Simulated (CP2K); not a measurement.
# ClNO (nitrosyl chloride): B3LYP/6-31G(d) (spherical functions)

What is the vertical ionisation energy of ClNO (nitrosyl chloride) at B3LYP/6-31G* (spherical functions)? 

The results are computed with CP2K 2026.2.

**What was measured.**

From NIST CCCBDB, for the gas: dipole moment 1.9 D.

The runs below try to reproduce these values; the comparison stands at the end.

### 1 The structure to begin with

ClNO has 3 atoms, charge 0, and is taken as a singlet. SMILES: `O=NCl`. Geometry: relaxed at PBE0-D4/def2-TZVP.

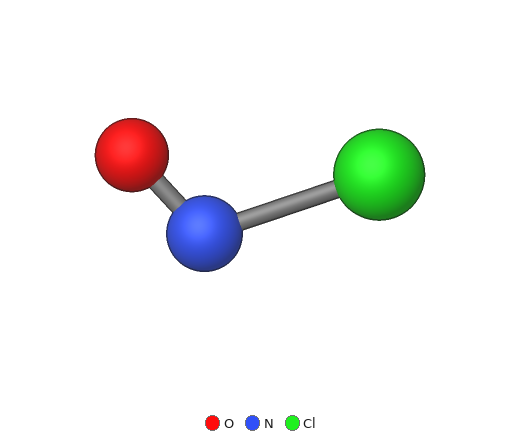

Viewed from a chosen angle; oxygen red, nitrogen blue, chlorine green.

### 2 The energy at B3LYP/6-31G(d) (spherical functions)

molecule.inp reads:

```
&GLOBAL
  PROJECT_NAME molecule
  RUN_TYPE ENERGY
  PRINT_LEVEL MEDIUM
&END GLOBAL
&FORCE_EVAL
  METHOD QUICKSTEP
  &DFT
    BASIS_SET_FILE_NAME ./6_31gs.basis
    POTENTIAL_FILE_NAME POTENTIAL
    CHARGE 0
    MULTIPLICITY 1
    &QS
      METHOD GAPW
      EPS_DEFAULT 1.0E-10
    &END QS
    &MGRID
      CUTOFF 280
      REL_CUTOFF 50
      NGRIDS 4
    &END MGRID
    &POISSON
      PERIODIC NONE
      POISSON_SOLVER MULTIPOLE
    &END POISSON
    &SCF
      SCF_GUESS ATOMIC
      EPS_SCF 1.0E-07
      MAX_SCF 150
      ADDED_MOS 5
      &DIAGONALIZATION
        ALGORITHM STANDARD
      &END DIAGONALIZATION
      &MIXING
        METHOD DIRECT_P_MIXING
        ALPHA 0.4
      &END MIXING
    &END SCF
    &XC
      &XC_FUNCTIONAL
        &HYB_GGA_XC_B3LYP
        &END HYB_GGA_XC_B3LYP
      &END XC_FUNCTIONAL
      &HF
        FRACTION 0.2
        &SCREENING
          EPS_SCHWARZ 1.0E-10
          SCREEN_ON_INITIAL_P F
        &END SCREENING
        &INTERACTION_POTENTIAL
          POTENTIAL_TYPE COULOMB
        &END INTERACTION_POTENTIAL
        &MEMORY
          MAX_MEMORY 1050
        &END MEMORY
      &END HF
    &END XC
    &PRINT
      &MOMENTS
        PERIODIC F
        REFERENCE COM
        MAX_MOMENT 1
      &END MOMENTS
      &MO ON
        ENERGIES T
        OCCUPATION_NUMBERS T
        NDIGITS 6
        &EACH
          QS_SCF 0
        &END EACH
        ADD_LAST NUMERIC
      &END MO
      &LOWDIN ON
      &END LOWDIN
      &HIRSHFELD OFF
      &END HIRSHFELD
    &END PRINT
  &END DFT
  &SUBSYS
    &CELL
      ABC [angstrom] 9.1 8.5 8
      PERIODIC NONE
    &END CELL
    &COORD
      O      1.000080    -0.338330     0.513880
      N      0.052050    -0.599550    -0.035840
      Cl    -1.052130     0.937900    -0.478040
    &END COORD
    &TOPOLOGY
      &CENTER_COORDINATES
      &END CENTER_COORDINATES
    &END TOPOLOGY
    &KIND O
      BASIS_SET 6-31Gs
      POTENTIAL ALL
      LEBEDEV_GRID 194
      RADIAL_GRID 100
    &END KIND
    &KIND N
      BASIS_SET 6-31Gs
      POTENTIAL ALL
      LEBEDEV_GRID 194
      RADIAL_GRID 100
    &END KIND
    &KIND Cl
      BASIS_SET 6-31Gs
      POTENTIAL ALL
      LEBEDEV_GRID 194
      RADIAL_GRID 100
    &END KIND
  &END SUBSYS
&END FORCE_EVAL
```

The run is started by

```sh
$ OMP_NUM_THREADS=1 cp2k.psmp -i molecule.inp > molecule.out 2>&1
```

The log of the run:

```text
CP2K| version string:                                       CP2K version 2026.2
 CP2K| Input file name                                              molecule.inp

 GLOBAL| Basis set file name                                      ./6_31gs.basis
 GLOBAL| Potential file name                                           POTENTIAL
 GLOBAL| Coordinate file name                                      __STD_INPUT__
 GLOBAL| Method name                                                        CP2K
 GLOBAL| Project name                                                   molecule
 GLOBAL| Run type                                                         ENERGY
 GLOBAL| FFT library                                                       FFTW3
 GLOBAL| Diagonalization library                                       ScaLAPACK
 GLOBAL| Global print level                                               MEDIUM
 GLOBAL| Total number of message passing processes                             1
 GLOBAL| Number of threads for this process                                    1
 GLOBAL| CPU model name                                 Intel(R) Xeon(R) 6975P-C

[... 255 lines left out ...]
  Decoupling Energy:                                               0.0001078387
[... 5 lines left out ...]
  Decoupling Energy:                                               0.0000959919
[... 5 lines left out ...]
  Decoupling Energy:                                               0.0001144782
[... 5 lines left out ...]
  Decoupling Energy:                                               0.0001123727
[... 5 lines left out ...]
  Decoupling Energy:                                               0.0001124391
[... 5 lines left out ...]
  Decoupling Energy:                                               0.0001124287
[... 15 lines left out ...]
  Core Hamiltonian energy:                                   -279.71494418892718
[... 2 lines left out ...]
  Hartree-Fock Exchange energy:                                -8.43728993306796
[... 42 lines left out ...]
  Dipole moment [Debye]
[... 39 lines left out ...]
 -------------------------------------------------------------------------------
```

It took 17 s on 1 thread of Intel Xeon 6975P-C (Granite Rapids), shared host; peak memory 0.46 GiB.

### 3 The doublet cation, same level

molecule.xyz reads:

```xyz
3

O      1.000080    -0.338330     0.513880
N      0.052050    -0.599550    -0.035840
Cl    -1.052130     0.937900    -0.478040
```

qs.inp reads:

```
&GLOBAL
 PROJECT_NAME qs
 RUN_TYPE ENERGY
 PRINT_LEVEL MEDIUM
&END GLOBAL

&FORCE_EVAL
 METHOD QUICKSTEP
 &DFT
  BASIS_SET_FILE_NAME ./6_31gs.basis
  POTENTIAL_FILE_NAME POTENTIAL
  CHARGE 1
  MULTIPLICITY 2
  UKS T
  ! Quickstep
  &QS
   METHOD GAPW
   EPS_DEFAULT 1.0E-10
  &END QS
  ! plane-wave cutoff in Ry
  &MGRID
   CUTOFF 280
   REL_CUTOFF 50
   NGRIDS 4
  &END MGRID
  ! no periodic images
  &POISSON
   PERIODIC NONE
   POISSON_SOLVER MULTIPOLE
  &END POISSON
  &SCF
   SCF_GUESS ATOMIC
   EPS_SCF 1.0E-06
   MAX_SCF 40
   &OT ON
    MINIMIZER CG
    PRECONDITIONER FULL_ALL
   &END OT
   &OUTER_SCF
    EPS_SCF 1.0E-06
    MAX_SCF 5
   &END OUTER_SCF
  &END SCF
  ! functional
  &XC
   &XC_FUNCTIONAL
    &HYB_GGA_XC_B3LYP
    &END HYB_GGA_XC_B3LYP
   &END XC_FUNCTIONAL
   &HF
    FRACTION 0.2
    &SCREENING
     EPS_SCHWARZ 1.0E-10
     SCREEN_ON_INITIAL_P F
    &END SCREENING
    &INTERACTION_POTENTIAL
     POTENTIAL_TYPE COULOMB
    &END INTERACTION_POTENTIAL
    &MEMORY
     MAX_MEMORY 1050
    &END MEMORY
   &END HF
  &END XC
  ! extra output
  &PRINT
   &MOMENTS
    PERIODIC F
    REFERENCE COM
    MAX_MOMENT 1
   &END MOMENTS
   &MO_CUBES
    NLUMO 5
    NHOMO -1
    WRITE_CUBE F
   &END MO_CUBES
   &LOWDIN ON
   &END LOWDIN
   &HIRSHFELD OFF
   &END HIRSHFELD
  &END PRINT
 &END DFT
 ! atoms, cell and kinds
 &SUBSYS
  &CELL
   ABC [angstrom] 9.1 8.5 8
   PERIODIC NONE
  &END CELL
  &TOPOLOGY
   COORD_FILE_NAME molecule.xyz
   COORD_FILE_FORMAT XYZ
   &CENTER_COORDINATES
   &END CENTER_COORDINATES
  &END TOPOLOGY
  &KIND O
   BASIS_SET 6-31Gs
   POTENTIAL ALL
   LEBEDEV_GRID 194
   RADIAL_GRID 100
  &END KIND
  &KIND N
   BASIS_SET 6-31Gs
   POTENTIAL ALL
   LEBEDEV_GRID 194
   RADIAL_GRID 100
  &END KIND
  &KIND Cl
   BASIS_SET 6-31Gs
   POTENTIAL ALL
   LEBEDEV_GRID 194
   RADIAL_GRID 100
  &END KIND
 &END SUBSYS
&END FORCE_EVAL
```

The run is started by

```sh
$ OMP_NUM_THREADS=1 cp2k.psmp -i qs.inp -o qs.out
```

The log of the run:

```text
CP2K| version string:                                       CP2K version 2026.2
 CP2K| Input file name                                                    qs.inp

 GLOBAL| Basis set file name                                      ./6_31gs.basis
 GLOBAL| Potential file name                                           POTENTIAL
 GLOBAL| Coordinate file name                                       molecule.xyz
 GLOBAL| Method name                                                        CP2K
 GLOBAL| Project name                                                         qs
 GLOBAL| Run type                                                         ENERGY
 GLOBAL| FFT library                                                       FFTW3
 GLOBAL| Diagonalization library                                       ScaLAPACK
 GLOBAL| Global print level                                               MEDIUM
 GLOBAL| Total number of message passing processes                             1
 GLOBAL| Number of threads for this process                                    1
 GLOBAL| CPU model name                                 Intel(R) Xeon(R) 6975P-C

[... 300 lines left out ...]
  Decoupling Energy:                                               0.1042367002
[... 33 lines left out ...]
  Decoupling Energy:                                               0.1041269372
[... 33 lines left out ...]
  Decoupling Energy:                                               0.1040262373
[... 33 lines left out ...]
  Decoupling Energy:                                               0.1040747311
[... 45 lines left out ...]
  Core Hamiltonian energy:                                   -280.07320232801681
[... 42 lines left out ...]
  Decoupling Energy:                                               0.1041077257
[... 33 lines left out ...]
  Decoupling Energy:                                               0.1041022663
[... 33 lines left out ...]
  Decoupling Energy:                                               0.1041025060
[... 33 lines left out ...]
  Decoupling Energy:                                               0.1041026790
[... 93 lines left out ...]
 OT| Eigensolver reached convergence in 257 iterations
[... 43 lines left out ...]
 -------------------------------------------------------------------------------
```

It took 2.6 min on 1 thread of Intel Xeon 6975P-C (Granite Rapids), shared host; peak memory 0.54 GiB.

### 4 Outcome

At B3LYP/6-31G* (spherical functions):

| quantity | value |
| --- | --- |
| singlet ClNO: total energy | -590.07772 Eh |
| singlet ClNO: dipole moment | 1.89 D |
| singlet ClNO: HOMO energy | -8.20 eV |
| singlet ClNO: LUMO energy | -3.74 eV |
| singlet ClNO: HOMO–LUMO gap | 4.47 eV |
| doublet cation: total energy | -589.66199 Eh |
| doublet cation: HOMO energy (highest over α and β) | -16.79 eV |
| doublet cation: LUMO energy (lowest over α and β) | -14.40 eV |
| doublet cation: ⟨S²⟩ | 0.767 |
| vertical ionisation energy (to the doublet cation) | 11.313 eV |

In words: Removing an electron at fixed nuclei costs 11.31 eV (1092 kJ/mol). The negative HOMO energy of the first species, 8.20 eV, lies 3.11 eV below that difference. Mulliken charges (singlet ClNO) run from -0.11 on Cl3 to +0.15 on N2; they depend strongly on the basis. At B3LYP/6-31G*: Experiment gives 1.90 D for the dipole moment (NIST CCCBDB), so the computed value is 0.01 D (0.8 %) too low. Mulliken charges (doublet cation) run from +0.19 on O1 to +0.48 on Cl3.
